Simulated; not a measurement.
Geometry relaxation, with input and output: Co (part 1 of 2)

System: Co (P-3m1, 2 atoms in the cell).
Method: DFT r2SCAN, scalar-relativistic, plane waves, PAW, spin-polarised.

The structure derives from a Materials Project entry. It belongs to a series of runs on one base structure; here: volume × 0.97, shape and atoms relaxed. Figures and captions count atoms from 1; the log counts them from 0 in places.

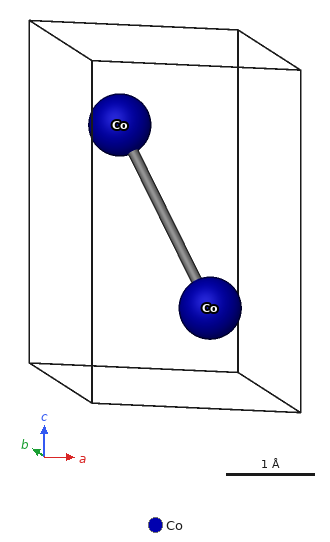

*The structure as given in the input (ball-and-stick view of the cell of the calculation, seen slightly off an axis). An atom can appear more than once, as a periodic image.*

Near neighbours in the periodic cell (some may lie outside the picture): Co has 12 Co at 2.40 to 2.49 Å.

**The input**
```yaml
crystal:
  lattice:
    - [2.4480263944, 0.0, 0.0]
    - [-1.2240131972, 2.1200530467, 0.0]
    - [0.0, 0.0, 3.9938722296]
  atoms:
    - { symbol: Co, position: [0.6666666667, 0.3333333333, 0.2567336451], spin: 2.1 }
    - { symbol: Co, position: [0.3333333333, 0.6666666667, 0.7432663549], spin: 2.1 }
basis:
  ecutwfc: 500
kpoints:
  mp_grid: { grid: [18, 18, 10] }
hamiltonian:
  xc: r2scan
scf:
  occupations: { method: gaussian, width: 0.1 }
output:
  forces: true
  stress: true
  eigenvalues: true
  populations: true
  write_density: true
  write_potential: true
  elf: true
  volumetric_format: npy
magnetization:
  spin_polarized: true
relax:
  adjacent_minimum: "off"
  f_tol: 0.01
  max_steps: 30
  cell: { stress_tol: 0.1, fix: [volume] }
```

Hardware: 1 thread of AMD EPYC (Zen 3), 189 GiB of memory available, shared host.

Launched with:
```bash
dft run input.yaml --threads 1 --pin off --max-ram 2560MiB --backend cpu --events-out ev --progress --plain --runs-dir out
```

**What the program printed**
```
Engine: dft, x86_64-unknown-linux-gnu
Pseudopotentials: kind: paw
Pseudopotential: Co, paw, valence charge 17, recommended cutoff 500 eV (meta_gga), Co.paw
Functional definition: r2SCAN
  parameter k0 = 0.174
  parameter k1 = 0.065
  parameter a1 = 4.9479
  exchange = r2scan_x(k0 = k0, k1 = k1, a1 = a1)
  correlation = r2scan_c
Crystal: 2 atoms, lattice volume = 20.728 Å³
Basis set: ecut = 500 eV, 549 PW (Γ), exchange–correlation on 72×72×120 points (64 copies of the dense FFT grid, shifted against one another)
Bands: 24, of which v1, the nominal top of the filled ones, is band 17 counted from 1 (16 counted from 0)
Symmetry: 12 space group operations
Space group: P-3m1 (ITA 164), of the structure as read, at distance tolerance 2.7e-5 Å
Magnetic group: BNS 164.85 (UNI 1315), of the structure as read, at distance tolerance 2.7e-5 Å
k-points: 330 of 3240
Non-local potential: Co, projectors of the file, l = 0: 3, l = 1: 2, l = 2: 3, l = 3: 1
PAW form: soft (Blöchl's): semilocal exchange-correlation on the pseudo side does not see the compensation charge
PAW frozen core: Co, regenerated for the run's functional (the file was generated under x = pbe(κ = 0.804, μ = 0.2195149727645171), c = pbe(β = 0.06672455060314922))
PAW one-centre angular grid: Co, 590 points (default); XC on 160 Gauss nodes
Initial density: superposition of atomic densities (chi_scale 0.1, normalization cell)
Starting moments: Σ|m| = 4.2 μB on 2 of 2 sites
Initial wavefunctions: pseudopotential atomic-orbital guess
Functional: x = r2scan, c = r2scan; τ floored in thin density (d = 2e-4 eV/Å³)
SCF iter   1: F=—  HF=-10262.058188 eV  |F-HF|=—  |Δ(HF+E_count)|=         —  Δρ=1.04e-1 (↑3.45e-2 ↓1.04e-1)  dr2=2.29e0  dr2_τ=1.79e-2  dr2_m=2.53e-1  M=3.825 μB ∫|m|=4.061 μB  β_m=1.00  ethr=3.10e-3  ⟨swp⟩=5.3  Hψ=59373  notcnv=0
Mixer restart at iter 1: flushing history
preconditioner: auto → none  [metal: Δε(μ)=0.002 eV  Ē_g=11.568 eV  σ=0.100 eV  W_gap=0.01  n_scr=2 (ndim 8)  ℏωp=34.6 eV  f_vac=0.000  D(μ)=1.23/eV (n_scr^D=10)  sad-step TF]
SCF iter   2: F=—  HF=-10261.612789 eV  |F-HF|=—  |Δ(HF+E_count)|=   4.45e-1  Δρ=2.61e-2 (↑9.85e-3 ↓2.61e-2)  dr2=1.70e-1  dr2_τ=1.99e-2  dr2_m=2.61e-2  M=3.731 μB ∫|m|=4.208 μB  β_m=1.00  ethr=3.10e-3  ⟨swp⟩=2.4  Hψ=28429  notcnv=0  defer=1308  κ⁻¹=1.0e0(r=1)
SCF iter   3: F=—  HF=-10262.223382 eV  |F-HF|=—  |Δ(HF+E_count)|=         —  Δρ=1.13e-2 (↑6.68e-3 ↓1.13e-2)  dr2=1.60e-2  dr2_τ=9.83e-4  dr2_m=2.69e-3  M=3.639 μB ∫|m|=4.225 μB  β_m=1.00  ethr=5.01e-4  ⟨swp⟩=2.0  Hψ=21958  notcnv=0  defer=1313
Mixer restart at iter 3: flushing history
SCF iter   4: F=—  HF=-10262.564176 eV  |F-HF|=—  |Δ(HF+E_count)|=   3.41e-1  Δρ=9.06e-3 (↑5.83e-3 ↓9.06e-3)  dr2=1.40e-2  dr2_τ=5.26e-4  dr2_m=7.42e-4  M=3.608 μB ∫|m|=4.205 μB  β_m=1.00  ethr=4.71e-5  ⟨swp⟩=2.5  Hψ=30451  notcnv=0  defer=1303  κ⁻¹=1.0e0(r=1)
SCF iter   5: F=—  HF=-10262.756700 eV  |F-HF|=—  |Δ(HF+E_count)|=   1.93e-1  Δρ=7.50e-3 (↑4.45e-3 ↓7.50e-3)  dr2=1.09e-2  dr2_τ=3.44e-4  dr2_m=5.50e-4  M=3.588 μB ∫|m|=4.189 μB  β_m=1.00  ethr=4.11e-5  ⟨swp⟩=2.0  Hψ=26128  notcnv=0  defer=1303  κ⁻¹=7.0e-2(r=2)
SCF iter   6: F=—  HF=-10263.019240 eV  |F-HF|=—  |Δ(HF+E_count)|=   2.63e-1  Δρ=4.25e-3 (↑1.92e-3 ↓4.25e-3)  dr2=4.61e-3  dr2_τ=1.92e-5  dr2_m=3.83e-4  M=3.529 μB ∫|m|=4.134 μB  β_m=1.00  ethr=3.21e-5  ⟨swp⟩=2.0  Hψ=30621  notcnv=0  defer=1304  κ⁻¹=5.7e-3(r=3)
SCF iter   7: F=—  HF=-10263.049104 eV  |F-HF|=—  |Δ(HF+E_count)|=   2.99e-2  Δρ=1.12e-3 (↑5.26e-4 ↓1.12e-3)  dr2=1.18e-4  dr2_τ=3.10e-6  dr2_m=3.91e-5  M=3.497 μB ∫|m|=4.097 μB  β_m=1.00  ethr=1.36e-5  ⟨swp⟩=2.0  Hψ=33167  notcnv=0  defer=1306  κ⁻¹=3.8e-3(r=4)
SCF iter   8: F=—  HF=-10263.048576 eV  |F-HF|=—  |Δ(HF+E_count)|=   5.28e-4  Δρ=5.96e-4 (↑3.85e-4 ↓5.96e-4)  dr2=4.47e-5  dr2_τ=9.60e-7  dr2_m=2.82e-6  M=3.503 μB ∫|m|=4.104 μB  β_m=1.00  ethr=3.46e-7  ⟨swp⟩=2.0  Hψ=28047  notcnv=0  defer=1290  κ⁻¹=2.6e-3(r=5)
SCF iter   9: F=—  HF=-10263.049638 eV  |F-HF|=—  |Δ(HF+E_count)|=   1.06e-3  Δρ=3.86e-4 (↑2.90e-4 ↓3.86e-4)  dr2=1.54e-5  dr2_τ=3.79e-7  dr2_m=1.93e-6  M=3.499 μB ∫|m|=4.098 μB  β_m=1.00  ethr=1.31e-7  ⟨swp⟩=2.0  Hψ=27234  notcnv=0  defer=1299  κ⁻¹=1.1e-4(r=6)
SCF iter  10: F=—  HF=-10263.049634 eV  |F-HF|=—  |Δ(HF+E_count)|=   3.50e-6  Δρ=4.39e-4 (↑1.46e-4 ↓4.39e-4)  dr2=3.13e-5  dr2_τ=2.25e-7  dr2_m=6.12e-6  M=3.496 μB ∫|m|=4.093 μB  β_m=1.00  ethr=4.53e-8  ⟨swp⟩=2.3  Hψ=27652  notcnv=0  defer=1307  κ⁻¹=5.1e-5(r=7)
SCF iter  11: F=—  HF=-10263.049750 eV  |F-HF|=—  |Δ(HF+E_count)|=   1.15e-4  Δρ=1.08e-4 (↑1.08e-4 ↓8.43e-5)  dr2=3.46e-7  dr2_τ=7.87e-8  dr2_m=1.31e-6  M=3.497 μB ∫|m|=4.093 μB  β_m=1.00  ethr=4.53e-8  ⟨swp⟩=2.0  Hψ=27243  notcnv=0  defer=1307  κ⁻¹=8.8e-6(r=8)
SCF iter  12: F=—  HF=-10263.049776 eV  |F-HF|=—  |Δ(HF+E_count)|=   2.62e-5  Δρ=7.45e-5 (↑4.59e-5 ↓7.45e-5)  dr2=3.99e-7  dr2_τ=1.90e-8  dr2_m=5.91e-7  M=3.497 μB ∫|m|=4.093 μB  β_m=1.00  ethr=1.02e-9  ⟨swp⟩=2.0  Hψ=27303  notcnv=0  defer=1307  κ⁻¹=4.8e-6(r=8)
SCF iter  13: F=—  HF=-10263.049853 eV  |F-HF|=—  |Δ(HF+E_count)|=   7.74e-5  Δρ=4.09e-5 (↑1.64e-5 ↓4.09e-5)  dr2=1.40e-7  dr2_τ=1.04e-9  dr2_m=1.28e-7  M=3.499 μB ∫|m|=4.095 μB  β_m=1.00  ethr=1.02e-9  ⟨swp⟩=3.1  Hψ=31415  notcnv=0  defer=1306  κ⁻¹=1.6e-6(r=8)
SCF iter  14: F=—  HF=-10263.049863 eV  |F-HF|=—  |Δ(HF+E_count)|=   9.42e-6  Δρ=1.58e-5 (↑1.19e-5 ↓1.58e-5)  dr2=1.19e-8  dr2_τ=7.76e-10  dr2_m=2.77e-8  M=3.499 μB ∫|m|=4.096 μB  β_m=1.00  ethr=4.12e-10  ⟨swp⟩=2.5  Hψ=28147  notcnv=0  defer=1305  κ⁻¹=3.2e-7(r=8)
SCF iter  15: F=—  HF=-10263.049864 eV  |F-HF|=—  |Δ(HF+E_count)|=   1.72e-6  Δρ=8.78e-6 (↑4.52e-6 ↓8.78e-6)  dr2=1.74e-8  dr2_τ=1.24e-10  dr2_m=1.17e-9  M=3.500 μB ∫|m|=4.097 μB  β_m=1.00  ethr=3.50e-11  ⟨swp⟩=2.9  Hψ=30876  notcnv=0  defer=1305  κ⁻¹=6.7e-6(r=8)
SCF iter  16: F=-10263.049864 eV  HF=-10263.049864 eV  |F-HF|=5.71e-9  |Δ(HF+E_count)|=   4.34e-8  Δρ=2.21e-6 (↑1.85e-6 ↓2.21e-6)  dr2=1.94e-9  dr2_τ=5.20e-12  dr2_m=2.40e-11  M=3.500 μB ∫|m|=4.097 μB  ethr=3.50e-11  ⟨swp⟩=9.3  Hψ=100118  notcnv=0
SCF 1 converged in 16 iterations: F = -10263.049864 eV  dr2 = 1.94e-9
  greatest PAW one-centre occupation: 1.004 electrons in one spin orbital (limit 2), on the Co atom at site 1 (counted from 0), in its partial waves of l = 1
relax step   1: F+E_penalty+E_count = -10263.04986442 eV  Δ(F+E_penalty+E_count) = +0.000e0 eV  max|allowed force component| = 9.132e-2 eV/Å  Δτ_max = 0.0000 Å  P = +7.289 GPa  Ω = 20.728 Å³  fix = [volume]  reactions: volume +7.289 GPa  (16 SCF iters, dr2 threshold 1.00e-7 eV, accepted)
Initial density: handed on by an earlier stage of this run
Starting moments: Σ|m| = 4.2 μB on 2 of 2 sites; this step starts from the density that it was given
Initial wavefunctions: those handed on with the density
iter 1 solved again at ethr=3.83e-7 eV; its pass at ethr=3.10e-3 eV (dr2=1.30e-4 eV) is discarded
SCF iter   1: F=—  HF=-10263.049776 eV  |F-HF|=—  |Δ(HF+E_count)|=         —  Δρ=4.68e-4 (↑3.08e-4 ↓4.68e-4)  dr2=1.27e-4  dr2_τ=2.82e-4  dr2_m=1.77e-5  M=3.499 μB ∫|m|=4.096 μB  β_m=1.00  ethr=3.83e-7  ⟨swp⟩=2.5  Hψ=75242  notcnv=0
preconditioner: auto → none  [metal: Δε(μ)=0.002 eV  Ē_g=12.013 eV  σ=0.100 eV  W_gap=0.01  n_scr=2 (ndim 8)  ℏωp=34.6 eV  f_vac=0.000  D(μ)=1.17/eV (n_scr^D=10)]
SCF iter   2: F=—  HF=-10263.050142 eV  |F-HF|=—  |Δ(HF+E_count)|=   3.66e-4  Δρ=1.16e-4 (↑6.79e-5 ↓1.16e-4)  dr2=1.48e-6  dr2_τ=9.25e-7  dr2_m=3.72e-7  M=3.499 μB ∫|m|=4.096 μB  β_m=1.00  ethr=3.73e-7  ⟨swp⟩=2.0  Hψ=27035  notcnv=0  κ⁻¹=1.0e0(r=1)
SCF iter   3: F=—  HF=-10263.050145 eV  |F-HF|=—  |Δ(HF+E_count)|=   3.36e-6  Δρ=8.52e-5 (↑5.62e-5 ↓8.52e-5)  dr2=7.63e-7  dr2_τ=2.18e-8  dr2_m=5.75e-8  M=3.499 μB ∫|m|=4.096 μB  β_m=1.00  ethr=4.36e-9  ⟨swp⟩=2.5  Hψ=25774  notcnv=0  κ⁻¹=1.4e-3(r=2)
SCF iter   4: F=—  HF=-10263.050148 eV  |F-HF|=—  |Δ(HF+E_count)|=   2.84e-6  Δρ=6.70e-5 (↑4.45e-5 ↓6.70e-5)  dr2=4.10e-7  dr2_τ=1.15e-8  dr2_m=2.94e-8  M=3.498 μB ∫|m|=4.096 μB  β_m=1.00  ethr=2.24e-9  ⟨swp⟩=2.4  Hψ=25601  notcnv=0  κ⁻¹=1.5e-4(r=3)
SCF iter   5: F=—  HF=-10263.050152 eV  |F-HF|=—  |Δ(HF+E_count)|=   3.81e-6  Δρ=4.04e-5 (↑2.76e-5 ↓4.04e-5)  dr2=1.33e-7  dr2_τ=4.62e-9  dr2_m=9.68e-9  M=3.498 μB ∫|m|=4.096 μB  β_m=1.00  ethr=1.21e-9  ⟨swp⟩=2.0  Hψ=26848  notcnv=0  κ⁻¹=1.0e-5(r=4)
SCF iter   6: F=—  HF=-10263.050154 eV  |F-HF|=—  |Δ(HF+E_count)|=   1.46e-6  Δρ=2.38e-5 (↑1.45e-5 ↓2.38e-5)  dr2=4.21e-8  dr2_τ=1.76e-9  dr2_m=5.02e-9  M=3.498 μB ∫|m|=4.096 μB  β_m=1.00  ethr=3.92e-10  ⟨swp⟩=2.0  Hψ=24438  notcnv=0  κ⁻¹=5.8e-6(r=5)
SCF iter   7: F=-10263.050154 eV  HF=-10263.050154 eV  |F-HF|=1.47e-8  |Δ(HF+E_count)|=   5.93e-7  Δρ=1.33e-5 (↑7.15e-6 ↓1.33e-5)  dr2=3.17e-8  dr2_τ=5.41e-10  dr2_m=3.23e-9  M=3.498 μB ∫|m|=4.096 μB  ethr=1.24e-10  ⟨swp⟩=5.7  Hψ=93260  notcnv=0
SCF 2 converged in 7 iterations: F = -10263.050154 eV  dr2 = 3.17e-8
relax step   2: F+E_penalty+E_count = -10263.05015416 eV  Δ(F+E_penalty+E_count) = -2.897e-4 eV  max|allowed force component| = 6.673e-2 eV/Å  Δτ_max = 0.0015 Å  P = +7.205 GPa  Ω = 20.728 Å³  energy of the carried Pulay correction = +4.394e-16 eV  fix = [volume]  reactions: volume +7.205 GPa  (7 SCF iters, dr2 threshold 2.00e-7 eV, accepted)
iter 1 solved again at ethr=2.72e-6 eV; its pass at ethr=3.10e-3 eV (dr2=9.24e-4 eV) is discarded
SCF iter   1: F=—  HF=-10263.047926 eV  |F-HF|=—  |Δ(HF+E_count)|=         —  Δρ=1.24e-3 (↑8.10e-4 ↓1.24e-3)  dr2=8.98e-4  dr2_τ=1.94e-3  dr2_m=1.23e-4  M=3.496 μB ∫|m|=4.094 μB  β_m=1.00  ethr=2.72e-6  ⟨swp⟩=2.2  Hψ=69577  notcnv=0
preconditioner: auto → none  [metal: Δε(μ)=0.004 eV  Ē_g=12.011 eV  σ=0.100 eV  W_gap=0.02  n_scr=2 (ndim 8)  ℏωp=34.6 eV  f_vac=0.000  D(μ)=1.23/eV (n_scr^D=10)]
SCF iter   2: F=—  HF=-10263.050397 eV  |F-HF|=—  |Δ(HF+E_count)|=   2.47e-3  Δρ=3.10e-4 (↑1.71e-4 ↓3.10e-4)  dr2=9.18e-6  dr2_τ=6.61e-6  dr2_m=2.54e-6  M=3.496 μB ∫|m|=4.094 μB  β_m=1.00  ethr=2.64e-6  ⟨swp⟩=2.0  Hψ=26991  notcnv=0  κ⁻¹=1.0e0(r=1)
SCF iter   3: F=—  HF=-10263.050420 eV  |F-HF|=—  |Δ(HF+E_count)|=   2.32e-5  Δρ=2.28e-4 (↑1.48e-4 ↓2.28e-4)  dr2=4.91e-6  dr2_τ=1.54e-7  dr2_m=4.29e-7  M=3.495 μB ∫|m|=4.094 μB  β_m=1.00  ethr=2.70e-8  ⟨swp⟩=2.6  Hψ=25883  notcnv=0  κ⁻¹=1.3e-3(r=2)
SCF iter   4: F=—  HF=-10263.050440 eV  |F-HF|=—  |Δ(HF+E_count)|=   2.01e-5  Δρ=1.84e-4 (↑1.19e-4 ↓1.84e-4)  dr2=2.86e-6  dr2_τ=8.19e-8  dr2_m=2.44e-7  M=3.495 μB ∫|m|=4.094 μB  β_m=1.00  ethr=1.45e-8  ⟨swp⟩=2.5  Hψ=26341  notcnv=0  κ⁻¹=1.3e-4(r=3)
SCF iter   5: F=—  HF=-10263.050469 eV  |F-HF|=—  |Δ(HF+E_count)|=   2.93e-5  Δρ=1.14e-4 (↑7.63e-5 ↓1.14e-4)  dr2=1.03e-6  dr2_τ=3.66e-8  dr2_m=8.71e-8  M=3.495 μB ∫|m|=4.093 μB  β_m=1.00  ethr=8.41e-9  ⟨swp⟩=2.0  Hψ=27120  notcnv=0  κ⁻¹=1.0e-5(r=4)
SCF iter   6: F=—  HF=-10263.050482 eV  |F-HF|=—  |Δ(HF+E_count)|=   1.26e-5  Δρ=6.44e-5 (↑4.07e-5 ↓6.44e-5)  dr2=3.16e-7  dr2_τ=1.41e-8  dr2_m=3.40e-8  M=3.494 μB ∫|m|=4.093 μB  β_m=1.00  ethr=3.04e-9  ⟨swp⟩=2.0  Hψ=24754  notcnv=0  κ⁻¹=5.9e-6(r=5)
SCF iter   7: F=—  HF=-10263.050486 eV  |F-HF|=—  |Δ(HF+E_count)|=   4.38e-6  Δρ=2.43e-5 (↑1.73e-5 ↓2.43e-5)  dr2=5.29e-8  dr2_τ=4.18e-9  dr2_m=6.97e-9  M=3.494 μB ∫|m|=4.093 μB  β_m=1.00  ethr=9.29e-10  ⟨swp⟩=2.0  Hψ=27210  notcnv=0  κ⁻¹=3.6e-6(r=6)
SCF iter   8: F=—  HF=-10263.050487 eV  |F-HF|=—  |Δ(HF+E_count)|=   4.88e-7  Δρ=1.11e-5 (↑9.53e-6 ↓1.11e-5)  dr2=1.89e-8  dr2_τ=1.29e-9  dr2_m=7.48e-10  M=3.494 μB ∫|m|=4.093 μB  β_m=1.00  ethr=1.55e-10  ⟨swp⟩=2.0  Hψ=27170  notcnv=0  κ⁻¹=1.3e-6(r=7)
SCF iter   9: F=-10263.050487 eV  HF=-10263.050487 eV  |F-HF|=2.52e-8  |Δ(HF+E_count)|=   1.72e-7  Δρ=1.38e-5 (↑5.38e-6 ↓1.38e-5)  dr2=4.75e-8  dr2_τ=8.70e-11  dr2_m=4.23e-9  M=3.494 μB ∫|m|=4.093 μB  ethr=5.57e-11  ⟨swp⟩=5.3  Hψ=90936  notcnv=0
SCF 3 converged in 9 iterations: F = -10263.050487 eV  dr2 = 4.75e-8
relax step   3: F+E_penalty+E_count = -10263.05048705 eV  Δ(F+E_penalty+E_count) = -3.329e-4 eV  max|allowed force component| = 8.217e-3 eV/Å  Δτ_max = 0.0040 Å  P = +6.989 GPa  Ω = 20.728 Å³  energy of the carried Pulay correction = +1.332e-17 eV  fix = [volume]  reactions: volume +6.989 GPa  (9 SCF iters, dr2 threshold 2.00e-7 eV, accepted)
Initial wavefunctions: pseudopotential atomic-orbital guess (no wavefunctions were taken with the density)
iter 1 solved again at ethr=4.16e-9 eV; its pass at ethr=3.10e-3 eV (dr2=1.41e-6 eV) is discarded
```

The r2SCAN fixed-volume relaxation behind this (2 atoms in its input) took 7.8 min on one thread of AMD EPYC (Zen 3). The machine was shared, so the time is rough. The program was a development build.
